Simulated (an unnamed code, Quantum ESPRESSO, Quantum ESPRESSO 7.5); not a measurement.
**Tuning the work function of Ir(111)**

Wanted: work-function changes of Ir(111) along a row of adsorbates.

Main program and level: Quantum ESPRESSO 7.5; plane-wave DFT, LDA, GBRV ultrasoft pseudopotentials (geometry by the unnamed code with PAW datasets; geometry under PBE).

The experiments to compare with:

“Anisotropic work function of elemental crystals” (2019, arxiv:1902.07811) quotes from earlier work for Ir (clean (111) face): work function (clean (111) face) 5.78 eV.

Most raw output is cut from this account.

### 1. The starting structure

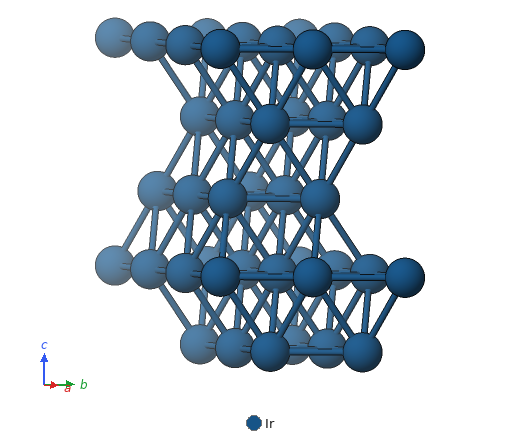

The cell as given, from the side, with the c axis up (iridium blue). 3×2×1 cells are drawn. Some periodic images of atoms are drawn too.

The cell holds 5 atoms: 5 Ir. Its edges and angles: a = 2.715 Å, b = 2.715 Å, c = 24.868 Å, α = 90.0°, β = 90.0°, γ = 60.0°. It derives from Ir. Vacuum lies along c.

This is the clean slab. Each overlayer is one atom a surface cell, set on the fcc site and held there by symmetry.

### 2. Geometry from the unnamed code, clean face

The geometry comes first, from a plane-wave PAW code, so that the later runs on this slab share one structure.

Input file input.yaml:

```yaml
crystal:
  lattice:
    - [2.7152900398, 0.0, 0.0]
    - [1.3576450199, 2.3515101531, 0.0]
    - [0.0, 0.0, 24.8681001348]
  atoms:
    - { symbol: Ir, position: [0.6666666667, 0.6666666667, 0.3216972731] }
    - { symbol: Ir, position: [0.0, 0.0, 0.4108486365] }
    - { symbol: Ir, position: [0.3333333333, 0.3333333333, 0.5] }
    - { symbol: Ir, position: [0.6666666667, 0.6666666667, 0.5891513635] }
    - { symbol: Ir, position: [0.0, 0.0, 0.6783027269] }
kpoints:
  mp_grid: { grid: [12, 12, 1] }
hamiltonian:
  xc: pbe
scf:
  occupations: { method: fermi_dirac, width: 0.1 }
  convergence: { dr2_threshold: 1.0e-08 }
efield:
  axis: 3
  dipole_correction: true
  ramp_position: 0.97
  ramp_width: 0.04
relax:
  f_tol: 0.01
  constraints: [{ sites: [0, 1, 2] }]
output:
  write_potential: true
  write_density: true
  volumetric_format: npy
```

The run is started by

```
> dft run input.yaml --threads 4 --pin off --max-ram 8192MiB --backend cpu --events-out ev --progress --plain --runs-dir out
```

Wall time 11 s (4 threads of Arm Neoverse V2, shared host); peak memory 0.5 GiB; 44 s of CPU time.

Step by step:

| step | energy less that of the first step (eV) | largest force component (eV/Å) |
| --- | --- | --- |
| 1 | 0.0000 | 0.3399 |
| 2 | -0.0004 | 0.3070 |
| 3 | -0.0036 | 0.0071 |

Forces are held to the 6 operations that the run works with; a distortion that breaks them can't arise in this run.

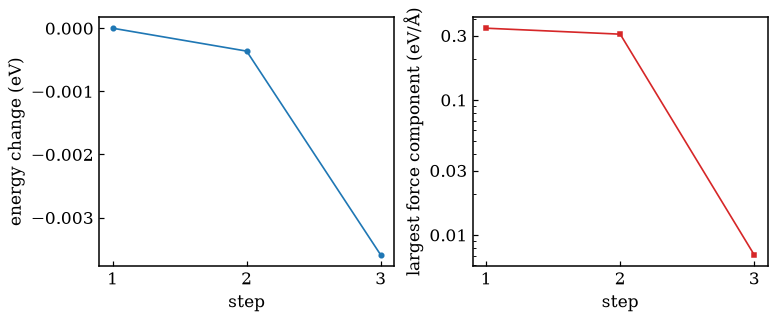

Energy and largest force along the relaxation.

The atoms that moved most (Å):

| atom | dx | dy | dz | length |
| --- | --- | --- | --- | --- |
| Ir4 | 0.000 | 0.000 | 0.023 | 0.023 |
| Ir5 | 0.000 | 0.000 | 0.006 | 0.006 |

The relaxed structure:

```xyz
5
Lattice="2.7153 0.0000 0.0000 1.3576 2.3515 0.0000 0.0000 0.0000 24.8681" Properties=species:S:1:pos:R:3
Ir    2.7153    1.5677    8.0000
Ir    0.0000    0.0000   10.2170
Ir    1.3576    0.7838   12.4341
Ir    2.7153    1.5677   14.6741
Ir    0.0000    0.0000   16.8741
```

 Held were the atoms numbered 1, 2 and 3; the forces quoted are those on the free ones.

Numbers from this step:

- free energy: -59674.8237 eV
- energy at zero smearing: -59674.7365 eV
- smearing term TS: 0.1745 eV
- Fermi energy: 8.392 eV
- symmetry operations: 6
- work function of the upper face: 5.526 eV
- work function of the lower face: 5.523 eV
- dipole along the normal: -1.32e-4 e·Å

### 3. Ground state, clean face

The effective screening medium with bc1 puts vacuum on both sides and removes the images along the normal. The slab must sit about z = 0, symmetry is kept, and the .esm1 file holds the planar potential.

Level of this step: plane-wave DFT, LDA, GBRV ultrasoft pseudopotentials (Quantum ESPRESSO 7.5).

Input file clean.esm.in:

```
&control
  prefix = 'clean.esm'
  outdir = './out'
  pseudo_dir = './pseudo'
  calculation = 'scf'
  tprnfor = .true.
/
&system
  ibrav = 0
  nat = 5
  ntyp = 1
  ecutwfc = 40
  ecutrho = 200
  occupations = 'smearing'
  smearing = 'mv'
  degauss = 0.02
  assume_isolated = 'esm'
  esm_bc = 'bc1'
/
&electrons
  conv_thr = 1e-07
  mixing_beta = 0.4
  electron_maxstep = 120
  mixing_mode = 'local-TF'
/
ATOMIC_SPECIES
  Ir  192.2170  ir_lda_v1.2.uspp.F.UPF
CELL_PARAMETERS angstrom
  2.71529003979442 0.00000000000000 0.00000000000000
  1.35764501989721 2.35151015310483 0.00000000000000
  0.00000000000000 0.00000000000000 24.86810013480000
ATOMIC_POSITIONS crystal
  Ir  0.666666666667 0.666666666667 -0.178423793756
  Ir  0.000000000000 0.000000000000 -0.089272430356
  Ir  0.333333333333 0.333333333333 -0.000121066856
  Ir  0.666666666667 0.666666666667 0.089956983737
  Ir  -0.000000000000 0.000000000000 0.178423793756
K_POINTS automatic
  12 12 1 0 0 0
```

The run is started by

```
> OMP_NUM_THREADS=1 mpirun -n 4 pw.x -nk 4 -in clean.esm.in > clean.esm.out
```

Numbers from this step:

| Property | Result |
| --- | --- |
| free energy | -12370.9382 eV |
| Fermi energy | -5.889 eV |
| vacuum line at the lower end of the cell, over the Fermi level | 5.882 eV |
| vacuum line at the upper end of the cell, over the Fermi level | 5.896 eV |

The potential energy, planar mean oscillates, so the rows of the table below give means over windows of 2.19 Å about each position, cut where the curve ends. Its maxima inside the range that stand out by 2 % of the span (Å: eV): -3.3: -1.24, -1.1: -1.54, 1.1: -1.30, 3.3: -1.41. Its minima: -4.5: -26.3, -2.2: -26.8, 0.0: -26.7, 2.2: -26.7, 4.5: -26.3.

Electrostatic potential energy of an electron; zero at the Fermi level. Potential energy, planar mean against z; means over each step:

| z (Å) | potential energy, planar mean (eV) |
| --- | --- |
| -11.33 | 5.88 |
| -9.14 | 5.88 |
| -6.96 | 5.60 |
| -4.77 | -12.4 |
| -2.58 | -13.8 |
| -0.39 | -13.9 |
| 1.80 | -13.7 |
| 3.99 | -13.6 |
| 6.18 | 3.52 |
| 8.37 | 5.89 |
| 10.56 | 5.90 |

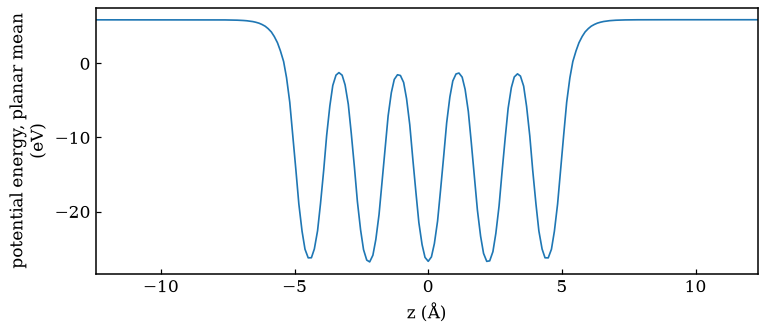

Potential energy, planar mean against z.

The vacuum levels are read from the outermost 0.7 Å of the cell on either side.

The run needed 27 iterations to bring the estimated error under 1e-07 Ry; the largest force on any atom, held or free, is 0.83 eV/Å.

Inside the slab this potential holds the local part of the pseudopotentials, which can be repulsive at the nuclei; only its value in the vacuum has a meaning of its own.

### 4. Projected density of states, clean face

Projections on atomic orbitals tell which layers and orbitals hold the states near the zero of energy.

Input file clean.pdos.in:

```
&projwfc
  prefix = 'clean.esm'
  outdir = './out'
  filpdos = 'clean.pdos'
  Emin = -13.889
  Emax = -1.889
  DeltaE = 0.1
  ngauss = 0
  degauss = 0.01
/
```

The run is started by

```
> OMP_NUM_THREADS=1 mpirun -n 4 projwfc.x -in clean.pdos.in > clean.pdos.out
```

This step gave:

| Item | Value |
| --- | --- |
| spilling of the projection | 9.00e-4 |

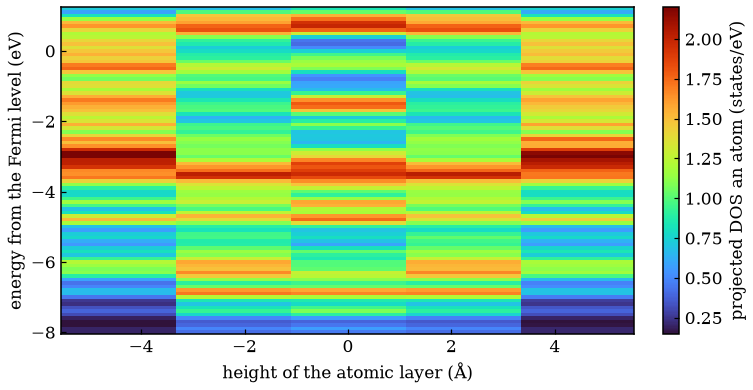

Projected DOS an atom over height of the atomic layer and energy from the Fermi level. Columns are the atomic layers from the bottom up.

The atomic orbitals miss 0.1 % of the occupied states; for empty states the projections can miss much more.

### 5. Relaxation with the unnamed code, Ag overlayer

Level of this step: plane-wave DFT, PBE, unnamed-code PAW (unnamed code).

System of this step: Ir(111), 5 layers, one monolayer of Ag on fcc sites. The cell holds 6 atoms: 5 Ir and 1 Ag. Cell: a = 2.715 Å, b = 2.715 Å, c = 27.868 Å, α = 90.0°, β = 90.0°, γ = 60.0°. It derives from Ir. Vacuum lies along c.

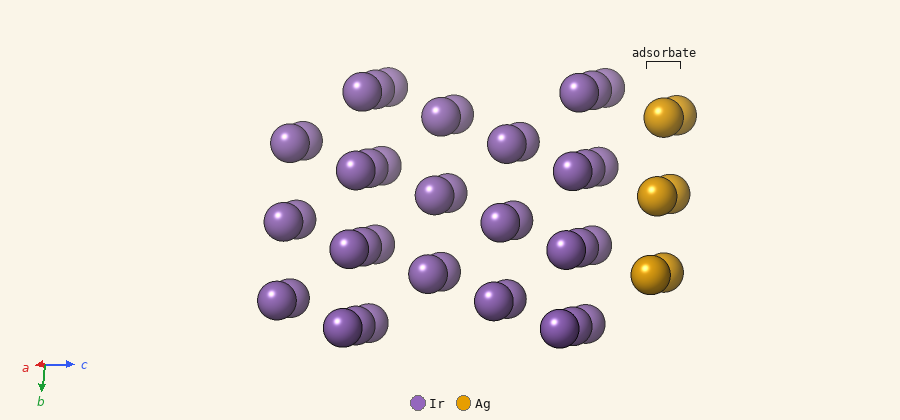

The cell of this step (iridium purple, silver orange). 2×3×1 cells are drawn. Some periodic images of atoms are drawn too.

input.yaml, the sections that differ from step 2:

```yaml
crystal:
  lattice:
    - [2.7152900398, 0.0, 0.0]
    - [1.3576450199, 2.3515101531, 0.0]
    - [0.0, 0.0, 27.8681001348]
  atoms:
    - { symbol: Ir, position: [0.6666666667, 0.6666666667, 0.2978315694] }
    - { symbol: Ir, position: [0.0, 0.0, 0.3773857917] }
    - { symbol: Ir, position: [0.3333333333, 0.3333333333, 0.4569400141] }
    - { symbol: Ir, position: [0.6666666667, 0.6666666667, 0.5364942364] }
    - { symbol: Ir, position: [0.0, 0.0, 0.6160484587] }
    - { symbol: Ag, position: [0.3333333333, 0.3333333333, 0.7018838842] }
# kpoints, hamiltonian, scf, efield, relax, output: as in step 2
```

The run is started by

```
> dft run input.yaml --threads 4 --pin off --max-ram 8192MiB --backend cpu --events-out ev --progress --plain --runs-dir out
```

The job ended after 20 s (4 threads; peak memory 0.6 GiB).

Relaxation path:

| step | energy less that of the first step (eV) | largest force component (eV/Å) |
| --- | --- | --- |
| 1 | 0.0000 | 0.4043 |
| 2 | -0.0082 | 0.2634 |
| 3 | -0.0191 | 0.0741 |
| 4 | -0.0198 | 0.0049 |

The atoms that moved most (Å):

| atom | dx | dy | dz | length |
| --- | --- | --- | --- | --- |
| Ag6 | 0.000 | 0.000 | 0.105 | 0.105 |
| Ir4 | 0.000 | 0.000 | 0.033 | 0.033 |
| Ir5 | 0.000 | 0.000 | 0.020 | 0.020 |

The relaxation lowers the energy by 3 meV an atom. Held were the atoms numbered 1, 2 and 3; the forces quoted are those on the free ones.

Numbers from this step:

| Quantity | Value |
| --- | --- |
| free energy | -67265.5127 eV |
| energy at zero smearing | -67265.4193 eV |
| smearing term TS | 0.1868 eV |
| Fermi energy | 9.222 eV |
| work function of the upper face | 4.876 eV |
| work function of the lower face | 5.531 eV |
| dipole along the normal | 0.02312 e·Å |

### 6. SCF with pw.x, Ag overlayer

Level of this step: plane-wave DFT, LDA, GBRV ultrasoft pseudopotentials (Quantum ESPRESSO 7.5).

Input file Ag.esm.in:

```
&control
  prefix = 'Ag.esm'
  outdir = './out'
  pseudo_dir = './pseudo'
  calculation = 'scf'
  tprnfor = .true.
/
&system
  ibrav = 0
  nat = 6
  ntyp = 2
  ecutwfc = 40
  ecutrho = 200
  occupations = 'smearing'
  smearing = 'mv'
  degauss = 0.02
  assume_isolated = 'esm'
  esm_bc = 'bc1'
/
&electrons
  conv_thr = 1e-07
  mixing_beta = 0.4
  electron_maxstep = 120
  mixing_mode = 'local-TF'
/
ATOMIC_SPECIES
  Ir  192.2170  ir_lda_v1.2.uspp.F.UPF
  Ag  107.8682  ag_lda_v1.4.uspp.F.UPF
CELL_PARAMETERS angstrom
  2.71529003979442 0.00000000000000 0.00000000000000
  1.35764501989721 2.35151015310483 0.00000000000000
  0.00000000000000 0.00000000000000 27.86810013480000
ATOMIC_POSITIONS crystal
  Ir  0.666666666667 0.666666666667 -0.203912051709
  Ir  0.000000000000 0.000000000000 -0.124357829409
  Ir  0.333333333333 0.333333333333 -0.044803607009
  Ir  0.666666666667 0.666666666667 0.035947753446
  Ir  0.000000000000 -0.000000000000 0.115017629573
  Ag  0.333333333333 0.333333333333 0.203912051709
K_POINTS automatic
  12 12 1 0 0 0
```

The run is started by

```
> OMP_NUM_THREADS=1 mpirun -n 4 pw.x -nk 4 -in Ag.esm.in > Ag.esm.out
```

Numbers from this step:

```
free energy                                                    : -16394.4977 eV
Fermi energy                                                   : -5.587 eV
vacuum line at the lower end of the cell, over the Fermi level : 5.888 eV
vacuum line at the upper end of the cell, over the Fermi level : 5.286 eV
```

The potential energy, planar mean oscillates, so the rows of the table below give means over windows of 2.26 Å about each position, cut where the curve ends. Its maxima inside the range that stand out by 2 % of the span (Å: eV): -4.6: -1.33, -2.3: -1.53, -0.1: -1.20, 2.1: -1.49, 4.5: 1.31. Its minima: -5.7: -26.4, -3.5: -26.8, -1.3: -26.7, 1.1: -26.8, 3.2: -26.4, 5.7: -25.9.

Electrostatic potential energy of an electron; zero at the Fermi level. Table of potential energy, planar mean by z; means over each step:

| z (Å) | potential energy, planar mean (eV) |
| --- | --- |
| -12.80 | 5.89 |
| -10.54 | 5.89 |
| -8.28 | 5.65 |
| -6.02 | -11.9 |
| -3.76 | -13.6 |
| -1.50 | -13.6 |
| 0.76 | -13.6 |
| 3.02 | -13.2 |
| 5.28 | -10.2 |
| 7.54 | 3.86 |
| 9.80 | 5.28 |
| 12.06 | 5.29 |

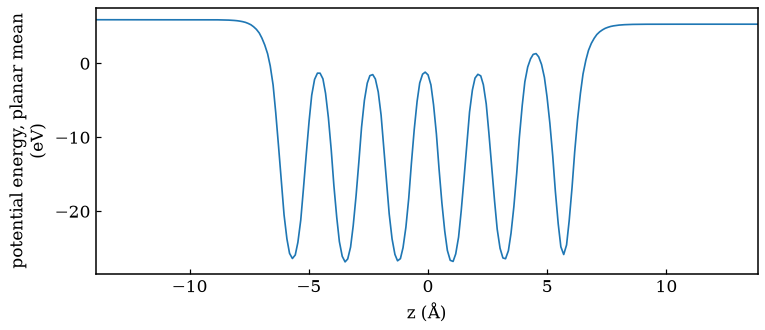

Potential energy, planar mean, plotted against z.

The covered face stands at 5.29 eV against 5.90 eV when clean.

Inside the slab this potential holds the local part of the pseudopotentials, which can be repulsive at the nuclei; only its value in the vacuum has a meaning of its own.

### 7. Projected density of states, Ag overlayer

Input file Ag.pdos.in:

```
&projwfc
  prefix = 'Ag.esm'
  outdir = './out'
  filpdos = 'Ag.pdos'
  Emin = -13.587
  Emax = -1.587
  DeltaE = 0.1
  ngauss = 0
  degauss = 0.01
/
```

The run is started by

```
> OMP_NUM_THREADS=1 mpirun -n 4 projwfc.x -in Ag.pdos.in > Ag.pdos.out
```

This step gave:

- spilling of the projection: 7.00e-4

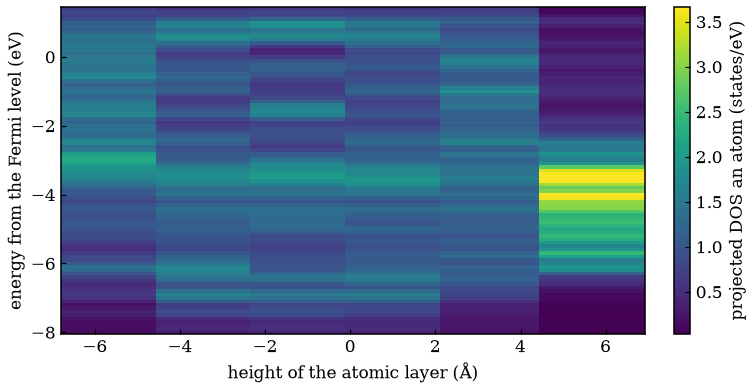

Projected DOS an atom over height of the atomic layer and energy from the Fermi level. Columns are the atomic layers from the bottom up.

The atomic orbitals miss 0.1 % of the occupied states; for empty states the projections can miss much more.

### 8. Relaxation with the unnamed code, Au overlayer

Level of this step: plane-wave DFT, PBE, unnamed-code PAW (unnamed code).

System of this step: Ir(111), 5 layers, one monolayer of Au on fcc sites. The cell holds 6 atoms: 5 Ir and 1 Au. Cell: a = 2.715 Å, b = 2.715 Å, c = 27.868 Å, α = 90.0°, β = 90.0°, γ = 60.0°. It derives from Ir. Vacuum lies along c.

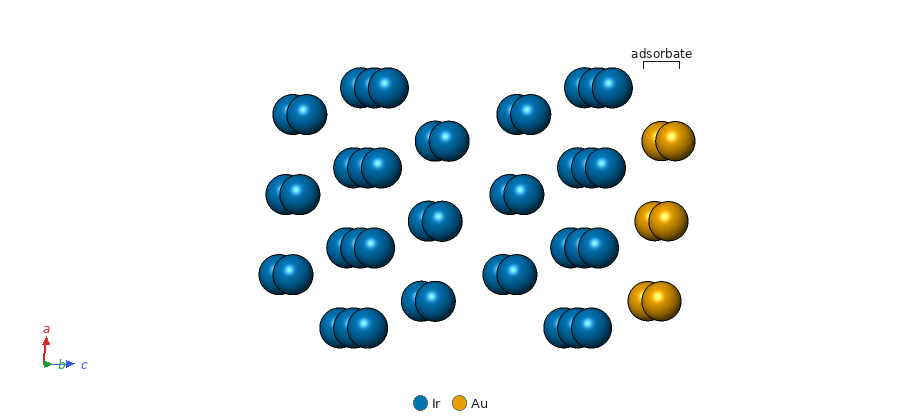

The cell of this step (iridium blue, gold orange). 3×2×1 cells are drawn. Some periodic images of atoms are drawn too.

input.yaml, as its differences from the input of step 5:

```diff
@@ -11,3 +11,3 @@
     - { symbol: Ir, position: [0.0, 0.0, 0.6160484587] }
-    - { symbol: Ag, position: [0.3333333333, 0.3333333333, 0.7018838842] }
+    - { symbol: Au, position: [0.3333333333, 0.3333333333, 0.6979953127] }
 kpoints:
```

The run is started by

```
> dft run input.yaml --threads 4 --pin off --max-ram 8192MiB --backend cpu --events-out ev --progress --plain --runs-dir out
```

Wall time 21 s (4 threads); peak memory 0.61 GiB.

The steps of the relaxation:

| step | energy less that of the first step (eV) | largest force component (eV/Å) |
| --- | --- | --- |
| 1 | 0.0000 | 1.3994 |
| 2 | -0.1125 | 0.8114 |
| 3 | -0.1227 | 0.4117 |
| 4 | -0.1397 | 0.0365 |
| 5 | -0.1398 | 0.0026 |

The atoms that moved most (Å):

| atom | dx | dy | dz | length |
| --- | --- | --- | --- | --- |
| Au6 | 0.000 | 0.000 | 0.250 | 0.250 |
| Ir4 | 0.000 | 0.000 | 0.033 | 0.033 |
| Ir5 | 0.000 | 0.000 | 0.011 | 0.011 |

The relaxed structure:

```cif
data_structure
_symmetry_space_group_name_H-M 'P 1'
_symmetry_Int_Tables_number 1
_cell_length_a 2.7153
_cell_length_b 2.7153
_cell_length_c 27.8681
_cell_angle_alpha 90.000
_cell_angle_beta 90.000
_cell_angle_gamma 60.000
_cell_volume 177.94
loop_
_atom_site_label
_atom_site_type_symbol
_atom_site_fract_x
_atom_site_fract_y
_atom_site_fract_z
_atom_site_occupancy
Ir1 Ir 0.66667 0.66667 0.29783 1
Ir2 Ir 0.00000 0.00000 0.37739 1
Ir3 Ir 0.33333 0.33333 0.45694 1
Ir4 Ir 0.66667 0.66667 0.53766 1
Ir5 Ir 0.00000 0.00000 0.61643 1
Au6 Au 0.33333 0.33333 0.70698 1
```

The relaxation lowers the energy by 23 meV an atom. Held were the atoms numbered 1, 2 and 3; the forces quoted are those on the free ones.

Read from the output:

| Property | Result |
| --- | --- |
| free energy | -72824.3487 eV |
| energy at zero smearing | -72824.2542 eV |
| smearing term TS | 0.1890 eV |
| Fermi energy | 9.426 eV |
| work function of the upper face | 5.344 eV |
| work function of the lower face | 5.523 eV |
| dipole along the normal | 0.006333 e·Å |

### 9. SCF with pw.x, Au overlayer

Level of this step: plane-wave DFT, LDA, GBRV ultrasoft pseudopotentials (Quantum ESPRESSO 7.5).

Input file Au.esm.in:

```
&control
  prefix = 'Au.esm'
  outdir = './out'
  pseudo_dir = './pseudo'
  calculation = 'scf'
  tprnfor = .true.
/
&system
  ibrav = 0
  nat = 6
  ntyp = 2
  ecutwfc = 40
  ecutrho = 200
  occupations = 'smearing'
  smearing = 'mv'
  degauss = 0.02
  assume_isolated = 'esm'
  esm_bc = 'bc1'
/
&electrons
  conv_thr = 1e-07
  mixing_beta = 0.4
  electron_maxstep = 120
  mixing_mode = 'local-TF'
/
ATOMIC_SPECIES
  Ir  192.2170  ir_lda_v1.2.uspp.F.UPF
  Au  196.9666  au_lda_v1.uspp.F.UPF
CELL_PARAMETERS angstrom
  2.71529003979442 0.00000000000000 0.00000000000000
  1.35764501989721 2.35151015310483 0.00000000000000
  0.00000000000000 0.00000000000000 27.86810013480000
ATOMIC_POSITIONS crystal
  Ir  0.666666666667 0.666666666667 -0.204573559424
  Ir  0.000000000000 0.000000000000 -0.125019337124
  Ir  0.333333333333 0.333333333333 -0.045465114724
  Ir  0.666666666667 0.666666666667 0.035258192347
  Ir  0.000000000000 0.000000000000 0.114023467197
  Au  0.333333333333 0.333333333333 0.204573559424
K_POINTS automatic
  12 12 1 0 0 0
```

The run is started by

```
> OMP_NUM_THREADS=1 mpirun -n 4 pw.x -nk 4 -in Au.esm.in > Au.esm.out
```

The run ended without convergence. The estimated SCF accuracy went from 2.98e+03 Ry in the first cycle kept to 0.00111 Ry at best and 0.0107 Ry in the last.

More iterations help only where the error still falls; otherwise the mixing, the start or the set-up has to change.

(Part 1 of 2 ends here.)

[Logs are printed without paths, hosts, clocks, repeated set-up lines and the standing remarks that a program may print on its own settings, such as how far it seeks lower states.]

[Hosts, paths, dates, database ids (printed as entryN), source tags and the programs' standing remarks are cut or masked in the printed files.]

[Maps of the electrostatic potential energy from the unnamed code leave out the sawtooth potential of an applied field or a dipole correction, so their vacuum need not be flat; planar profiles and work functions include it.]
